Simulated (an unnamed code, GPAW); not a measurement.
# In2SeS (model structure): what the settings do to the optical spectrum

How far do the settings move the optical read-outs of In2SeS (model structure)? The structure is a model built here, which may or may not match a known phase. The cell is first relaxed with the unnamed code.

Method: DFT, PBE, plane-wave PAW (GPAW data sets), scalar-relativistic, RPA, optical limit, in GPAW 26.7.0.

**1. Starting point**

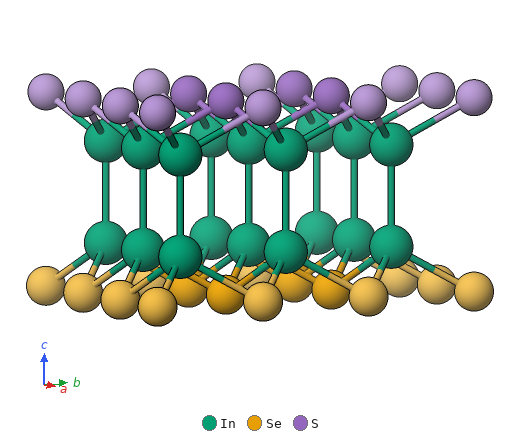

The cell as given, from the side, with the c axis up (indium teal, selenium orange, sulfur purple). 2×2×1 cells are drawn. Some periodic images of atoms are drawn too.

The cell holds 4 atoms: 2 In, 1 Se and 1 S. Cell: a = 3.943 Å, b = 3.943 Å, c = 34.141 Å, α = 90.0°, β = 90.0°, γ = 120.0°. The Se of the upper face replaced by S in a single layer of InSe. Vacuum lies along c. The height across the vacuum is the one that the program set for its solve, not the one typed.

**2. Relaxation**

The structure was built or cut out here, so it is relaxed before any spectrum is computed.

This step: DFT, PBE, plane-wave PAW, default files, scalar-relativistic, relaxation (unnamed code).

Input file input.yaml:

```yaml
crystal:
  lattice:
    - [3.9430565172, 0.0, 0.0]
    - [-1.9715282586, 3.4147871124, 0.0]
    - [0.0, 0.0, 21.30730456]
  atoms:
    - { symbol: In, position: [0.0, 0.0, 0.56387787] }
    - { symbol: In, position: [0.0, 0.0, 0.43612213] }
    - { symbol: Se, position: [0.3333333333, 0.6666666667, 0.37866672] }
    - { symbol: S, position: [0.3333333333, 0.6666666667, 0.62133328] }
  periodic: [true, true, false]
kpoints:
  mp_grid: { grid: [7, 7, 1] }
scf:
  occupations: { method: fermi_dirac, width: 0.05 }
hamiltonian:
  xc: pbe
output:
  forces: true
  stress: true
relax:
  f_tol: 0.02
  max_steps: 50
  cell: {}
```

Command:

```bash
dft run input.yaml --threads 1 --pin off --max-ram 4096MiB --backend cpu --events-out ev --progress --plain --runs-dir out
```

Numbers of over 12 decimals in the logs are rounded to 6 here.

What it wrote:

```text
[...]
cell:  # Å, volume = 473.8334 Å³
    - [4.003211, 0.0, 0]
    - [-2.001606, 3.466882, 0]
    - [0, 0, 34.141141]
  atoms:
    - { symbol: In, position: [0, 3.7007434152017775e-17, 0.354815] }
    - { symbol: In, position: [0, 3.7007434152017775e-17, 0.272038] }
    - { symbol: Se, position: [0.333333, 0.666667, 0.233445] }
    - { symbol: S, position: [0.333333, 0.666667, 0.387891] }
[key lines of the parts left out:]
SCF converged after 8 iterations
Free energy (F): -17568.916963 eV
Fermi energy:    -5.326962 eV
P = ½ c Tr σ = 0.0057 N/m
```

The job ended after 62 s (1 thread of Arm Neoverse V1, shared host; peak memory 0.55 GiB).

With the open boundary the program solves in a cell lengthened to 34.1 Å along the normal; volumes below are of that cell.

Relaxation path:

| step | energy less that of the first step (eV) | largest force component (eV/Å) | volume (Å³) |
| --- | --- | --- | --- |
| 1 | 0.0000 | 0.9506 | 459.70 |
| 2 | -0.0615 | 0.7003 | 467.34 |
| 3 | -0.1090 | 0.1487 | 470.42 |
| 4 | -0.1106 | 0.0127 | 472.25 |
| 5 | -0.1107 | 0.0051 | 473.83 |
| 6* | -0.1113 | 0.0050 | 473.83 |

Relaxation steps marked * repeat the geometry before them on a plane-wave basis chosen anew for their cell, so energy and pressure can jump there.

Forces are held to the 6 operations that the run works with; a distortion that breaks them can't arise in this run.

```csv
cell as run,before,after,change
a (Å),3.943,4.003,+1.5 %
b (Å),3.943,4.003,+1.5 %
```

The atoms that moved most (Å, along periodic axes as changes of fractional coordinates times the final cell, across vacuum about the mean position):

```csv
atom,dx,dy,dz,length
In1,0.000,0.000,0.099,0.099
Se3,0.000,0.000,-0.098,0.098
```

Final coordinates:

```
In Se S
1.0
     4.00321    0.00000    0.00000
    -2.00161    3.46688    0.00000
     0.00000    0.00000   34.14114
In Se S
2 1 1
Direct
  0.00000 0.00000 0.35482
  0.00000 0.00000 0.27204
  0.33333 0.66667 0.23345
  0.33333 0.66667 0.38789
```

The relaxation ends with a largest force component of 0.0050 eV/Å.

**3. Ground state**

The self-consistent density comes first; it also tells whether there is a gap, which decides the occupations and the need for a Drude term.

This step: DFT, PBE, plane-wave PAW (GPAW data sets), scalar-relativistic, ground state (GPAW 26.7.0).

The cell differs from the one that the last finished run ended in (c 34.141 → 21.307 Å).

Input file gs.py:

```python
from ase import Atoms
from ase.dft.bandgap import bandgap
from gpaw import GPAW, PW, FermiDirac

atoms = Atoms(['In', 'In', 'Se', 'S'],
              cell=[[4.003211067677, -0.000000000029, 0.000000000000],
                    [-2.001605533814, 3.466882481334, 0.000000000000],
                    [0.000000000000, 0.000000000000, 21.307304560000]],
              scaled_positions=[[0.000000000000, 0.000000000000, 0.570738207200],
                                [0.000000000000, 0.000000000000, 0.438103152800],
                                [0.333333333333, 0.666666666667, 0.376264429400],
                                [0.333333333333, 0.666666666667, 0.623735570600]],
              pbc=[True, True, False])
atoms.calc = GPAW(mode=PW(450), xc='PBE', kpts={'size': (7, 7, 1), 'gamma': True},
                  occupations=FermiDirac(0.05), maxiter=150, txt='gs.txt')
print('energy (eV)', atoms.get_potential_energy())
print('Fermi level (eV)', atoms.calc.get_fermi_level())
print('valence electrons', atoms.calc.get_number_of_electrons())
print('gap (eV)', bandgap(atoms.calc, output=None)[0])
print('direct gap (eV)', bandgap(atoms.calc, direct=True, output=None)[0])
atoms.calc.write('gs.gpw')
```

Command:

```bash
OMP_NUM_THREADS=1 python gs.py
```

What it wrote:

```text
__  _  _
 | _ |_)|_||  |
 |__||  | ||/\| - 26.7.0

Versions:
  Python: 3.12.14
  ASE:    3.29.0
  Numpy:  2.5.5
  Scipy:  1.18.1
  Libxc:  7.0.0

Input parameters:
  mode=PW(ecut=450.000000),
  kpts=MonkhorstPack(size=(7, 7, 1), gamma=True),
  maxiter=150,
  occupations=Occupations(name='fermi-dirac', width=0.05, fixmagmom=False),
  xc=XC(name='PBE')

Diagonalizing LCAO Hamiltonian
Converting LCAO to pw mode

[...]
|         24 |         3.462 |     0.000 |
|         25 |         4.004 |     0.000 |

Gap: 1.498 eV
Transition (v -> c):
  (s=0, k=1, n=18, [0.14, 0.00, 0.00]) -> (s=0, k=0, n=19, [0.00, 0.00, 0.00])
Direct/indirect transitions are different
Direct gap: 1.579 eV
Transition at: (s=0, k=0, n=18, [0.00, 0.00, 0.00])
vacuum-level: 3.790  # V

--- standard output ---
energy (eV) -15.149583
Fermi level (eV) -1.538239
valence electrons 38.0
gap (eV) 1.498052
direct gap (eV) 1.579434
[key lines of the parts left out:]
Converged in 11 steps
Free energy:     -15.149583
dipole moment: (-15.484401, -22.081427, -0.024702)  # |e|*Ang
```

Read-outs, printed or worked out from the files:

- energy: -15.15 eV
- Fermi energy: -1.538 eV
- gap on the k-mesh: 1.498 eV
- direct gap on the mesh: 1.579 eV
- electrons: 38

There is a gap, 1.50 eV on this mesh (points off the mesh can give less), so no carriers' term is needed.

**4. Bands for the response**

At the fixed density, many empty bands are solved on the mesh of the response, since the spectrum sums over them.

This step: DFT, PBE, plane-wave PAW (GPAW data sets), scalar-relativistic, bands at fixed density (GPAW 26.7.0).

Input file nscf.py:

```python
from ase.dft.bandgap import bandgap
from gpaw import GPAW, FermiDirac

calc = GPAW('gs.gpw').fixed_density(kpts={'size': (18, 18, 1), 'gamma': True}, nbands=73, convergence={'bands': 67},
                                    occupations=FermiDirac(0.001), txt='nscf.txt')
print('gap (eV)', bandgap(calc, output=None)[0])
print('direct gap (eV)', bandgap(calc, direct=True, output=None)[0])
print('top band over the Fermi level (eV)', min(calc.get_eigenvalues(kpt=k)[66] for k in range(len(calc.get_ibz_k_points()))) - calc.get_fermi_level())
calc.write('full.gpw', mode='all')
```

Command:

```bash
OMP_NUM_THREADS=1 python nscf.py
```

What it wrote:

```text
Diagonalizing LCAO Hamiltonian
Converting LCAO to pw mode
convergence criteria:
- Maximum integral of absolute [eigenst]ate change: 4e-08 eV^2 / valence electron
maximum number of iterations: 150

SCF iterations
|iter     |      energy | eigst |  dens |
|iter:   1||             | +3.45 |       |
|iter:   2||             | +2.09 |       |
|iter:   3||             | +1.19 |       |
[...]
|iter:  20||             | -6.97 |       |
|iter:  21||             | -7.29 |       |
|iter:  22||             | -7.59c|       |
SCF steps: 22
  __  _  _
 | _ |_)|_||  |
 |__||  | ||/\| - 26.7.0

Versions:
  Python: 3.12.14
  ASE:    3.29.0
  Numpy:  2.5.5
  Scipy:  1.18.1
  Libxc:  7.0.0

Input parameters:
  mode=PW(ecut=450.000000),
  convergence={'bands': 67},
  gpts=array([ 20,  20, 105]),
  kpts=MonkhorstPack(size=(18, 18, 1), gamma=True),
  maxiter=150,
  nbands=73,
  occupations=Occupations(name='fermi-dirac', width=0.001, fixmagmom=False),
  parallel={},
  xc=XC(name='PBE')

--- standard output ---
gap (eV) 1.495863
direct gap (eV) 1.579434
top band over the Fermi level (eV) 17.709517
```

Read-outs, printed or worked out from the files:

* gap on the k-mesh: 1.496 eV

**5. Dielectric function, RPA**

Local fields let the induced charge screen the field inside the cell, which as a rule lowers ε, most along directions where the density is uneven.

This step: DFT, PBE, plane-wave PAW (GPAW data sets), scalar-relativistic, RPA, optical limit (GPAW 26.7.0).

Input file df.py:

```python
from gpaw.response.df import DielectricFunction

df = DielectricFunction('full.gpw', frequencies={'type': 'nonlinear', 'domega0': 0.03, 'omega2': 8},
                        ecut=80,
                        eta=0.1,
                        nbands=67,
                        truncation='2D',
                        txt='df.txt')
for direction in ['x', 'z']:
    df.get_polarizability(xc='RPA', direction=direction, filename=f'df_{direction}.csv')
```

Command:

```bash
OMP_NUM_THREADS=1 python df.py
```

What it wrote:

```text
Using integrator: PointIntegrator
NonLinearFrequencyDescriptor(from 0.000 to 33.871 eV, 411 points)
Nonperiodic BCs:  [False False  True]
Using integrator: PointIntegrator
NonLinearFrequencyDescriptor(from 0.000 to 33.871 eV, 411 points)
Nonperiodic BCs:  [False False  True]

Calculating chi0 body with:
    Ground state adapter containing:
    Number of spins: 1
    Number of kpoints: 324
    Number of irreducible kpoints: 37
    Number of completely occupied states: 19
    Number of partially occupied states: 19

    Linear response parametrization:
    q_c: [0.0, 0.0, 0.0]
[...]
Calculating chi0 optical extensions with:
    Ground state adapter containing:
    Number of spins: 1
    Number of kpoints: 324
    Number of irreducible kpoints: 37
    Number of completely occupied states: 19
    Number of partially occupied states: 19

    Linear response parametrization:
    Number of frequency points: 411
    Planewave cutoff: 80.0
    Number of bands: 67
    Number of planewaves: 457
    Broadening (eta): 0.1
Integrating chi0 head and wings.

Symmetries of q_c:
    Direct symmetries (Uq -> q): 6
    Indirect symmetries (TUq -> q): 6
In total 12 allowed symmetries.

37 groups of equivalent kpoints. 88.580247% reduction.

Integral kind: spectral function wings
```

Read-outs, printed or worked out from the files:

```
static polarisability along x : 3.810 Å
strongest absorbance peak     : 4.616 eV
peak absorbance               : 18.18 %
```

The absorbance of the free sheet, E ∥ x has structure finer than the step of the table below, so its rows give means over 1 eV, whole bins alone (the curve runs from 0 to 17.6 eV). Peaks (eV: height): 4.6: 18.2, 6.8: 15.7.

Values under the direct gap are tails of Lorentzian lines. Absorbance of the free sheet, E ∥ x against photon energy; means over each step:

```csv
photon energy (eV),"absorbance of the free sheet, E ∥ x (%)"
1,0.0459
2,0.927
3,4.83
4,14.2
5,14.6
6,13.2
7,12.7
8,8.84
9,6.44
10,6.60
11,5.12
12,3.52
13,2.86
14,2.58
15,2.93
16,3.19
17,2.97
```

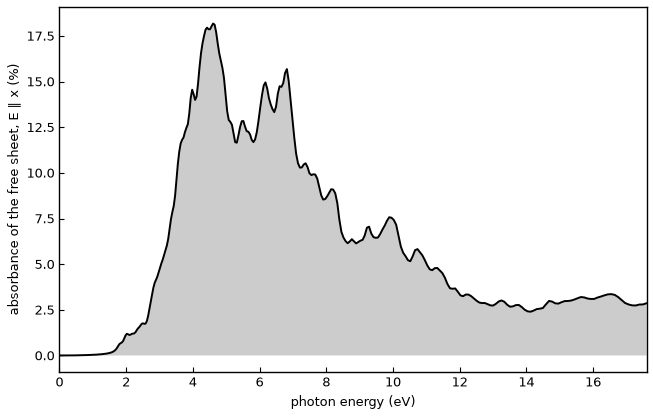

Absorbance of the free sheet, E ∥ x against photon energy.

**6. Local-field cutoff, 15 eV**

Local fields come from the short-wavelength part of the response; the cutoff sets how many plane waves describe it.

Input file df.py:

```python
from gpaw.response.df import DielectricFunction

df = DielectricFunction('full.gpw', frequencies={'type': 'nonlinear', 'domega0': 0.03, 'omega2': 8},
                        ecut=15,
                        eta=0.1,
                        nbands=67,
                        truncation='2D',
                        txt='df.txt')
for direction in ['z']:
    df.get_polarizability(xc='RPA', direction=direction, filename=f'df_{direction}.csv')
```

Command:

```bash
OMP_NUM_THREADS=1 python df.py
```

What it wrote:

```text
Using integrator: PointIntegrator
NonLinearFrequencyDescriptor(from 0.000 to 33.871 eV, 411 points)
Nonperiodic BCs:  [False False  True]
Using integrator: PointIntegrator
NonLinearFrequencyDescriptor(from 0.000 to 33.871 eV, 411 points)
Nonperiodic BCs:  [False False  True]

Calculating chi0 body with:
    Ground state adapter containing:
    Number of spins: 1
    Number of kpoints: 324
    Number of irreducible kpoints: 37
    Number of completely occupied states: 19
    Number of partially occupied states: 19

    Linear response parametrization:
    q_c: [0.0, 0.0, 0.0]
[...]
Calculating chi0 optical extensions with:
    Ground state adapter containing:
    Number of spins: 1
    Number of kpoints: 324
    Number of irreducible kpoints: 37
    Number of completely occupied states: 19
    Number of partially occupied states: 19

    Linear response parametrization:
    Number of frequency points: 411
    Planewave cutoff: 15.0
    Number of bands: 67
    Number of planewaves: 43
    Broadening (eta): 0.1
Integrating chi0 head and wings.

Symmetries of q_c:
    Direct symmetries (Uq -> q): 6
    Indirect symmetries (TUq -> q): 6
In total 12 allowed symmetries.

37 groups of equivalent kpoints. 88.580247% reduction.

Integral kind: spectral function wings
```

The local-field cutoff is low, so local fields may not be converged.

The Im polarisability per area has structure finer than the step of the table below, so its rows give means over 1 eV, whole bins alone (the curve runs from 0 to 17.6 eV). Peaks (eV: height): base run 13.3: 1.39; local-field cutoff, 15 eV 11.7: 0.905, 13.3: 1.36.

The runs together. Im polarisability per area against photon energy; means over each step:

```
photon energy (eV)  base run (Å)  local-field cutoff, 15 eV (Å)
                 1       0.00163                        0.00157
                 2        0.0144                         0.0133
                 3        0.0228                         0.0216
                 4        0.0410                         0.0471
                 5        0.0804                         0.0713
                 6         0.122                          0.114
                 7        0.0873                         0.0798
                 8         0.146                          0.140
                 9         0.298                          0.310
                10         0.292                          0.306
                11         0.611                          0.642
                12         0.785                          0.818
                13          1.19                           1.24
                14          1.09                          0.962
                15         0.680                          0.594
                16         0.499                          0.484
                17         0.445                          0.499
```

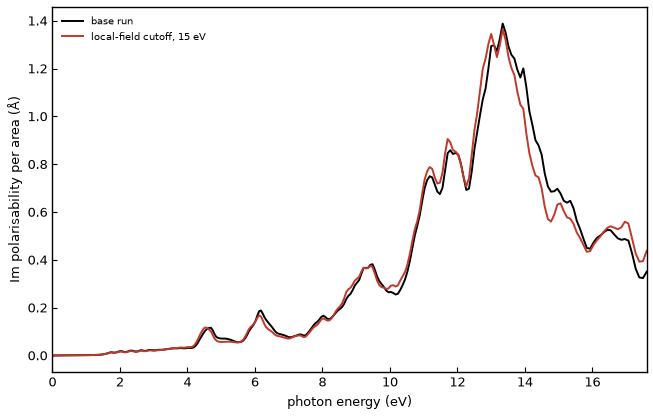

Im polarisability per area against photon energy.

**7. Fewer bands**

Transitions reach only as high as the empty bands summed, and the bands left out also lower the static response.

Input file df.py:

```python
from gpaw.response.df import DielectricFunction

df = DielectricFunction('full.gpw', frequencies={'type': 'nonlinear', 'domega0': 0.03, 'omega2': 8},
                        ecut=80,
                        eta=0.1,
                        nbands=35,
                        truncation='2D',
                        txt='df.txt')
for direction in ['x']:
    df.get_polarizability(xc='RPA', direction=direction, filename=f'df_{direction}.csv')
```

Command:

```bash
OMP_NUM_THREADS=1 python df.py
```

What it wrote:

```text
Using integrator: PointIntegrator
NonLinearFrequencyDescriptor(from 0.000 to 24.968 eV, 364 points)
Nonperiodic BCs:  [False False  True]
Using integrator: PointIntegrator
NonLinearFrequencyDescriptor(from 0.000 to 24.968 eV, 364 points)
Nonperiodic BCs:  [False False  True]

Calculating chi0 body with:
    Ground state adapter containing:
    Number of spins: 1
    Number of kpoints: 324
    Number of irreducible kpoints: 37
    Number of completely occupied states: 19
    Number of partially occupied states: 19

    Linear response parametrization:
    q_c: [0.0, 0.0, 0.0]
[...]
Calculating chi0 optical extensions with:
    Ground state adapter containing:
    Number of spins: 1
    Number of kpoints: 324
    Number of irreducible kpoints: 37
    Number of completely occupied states: 19
    Number of partially occupied states: 19

    Linear response parametrization:
    Number of frequency points: 364
    Planewave cutoff: 80.0
    Number of bands: 35
    Number of planewaves: 457
    Broadening (eta): 0.1
Integrating chi0 head and wings.

Symmetries of q_c:
    Direct symmetries (Uq -> q): 6
    Indirect symmetries (TUq -> q): 6
In total 12 allowed symmetries.

37 groups of equivalent kpoints. 88.580247% reduction.

Integral kind: spectral function wings
```

Numbers from this step:

- static polarisability along x: 3.770 Å
- strongest absorbance peak: 4.639 eV
- peak absorbance: 18.06 %

The runs together. The absorbance of the free sheet by photon energy; read off at these points:

```
photon energy (eV)  base run (%)  fewer bands (%)
               0.0             0                0
               1.0        0.0356           0.0353
               2.0          1.14             1.13
               3.0          4.71             4.66
               4.0          14.4             14.3
               4.6          18.2             17.9
               4.7          17.7             17.7
               5.0          13.9             13.9
               6.0          13.3                -
               6.2          14.8                -
               6.8          15.6                -
               7.0          12.7                -
               8.0          8.65                -
               9.0          6.26                -
              10.0          7.46                -
              11.0          5.05                -
              12.0          3.35                -
              13.0          2.73                -
              14.0          2.45                -
              15.0          2.87                -
              16.0          3.10                -
              17.0          2.84                -
```

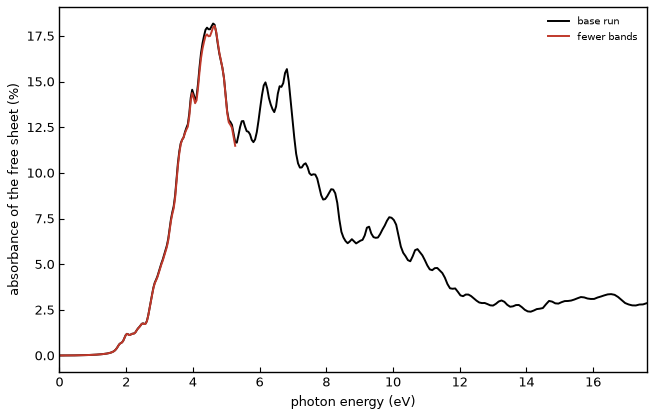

Absorbance of the free sheet against photon energy.

The static polarisability goes from 3.81 to 3.77 Å.

[end of part 1 of 2]

[Machine, clock and banner lines and Python warnings are left out of the logs.]

[Logs are printed without paths, hosts, clocks, repeated set-up lines and the standing remarks that a program may print on its own settings, such as how far it seeks lower states.]

[Hosts, paths, dates, database ids (printed as entryN), source tags and the programs' standing remarks are cut or masked in the printed files.]
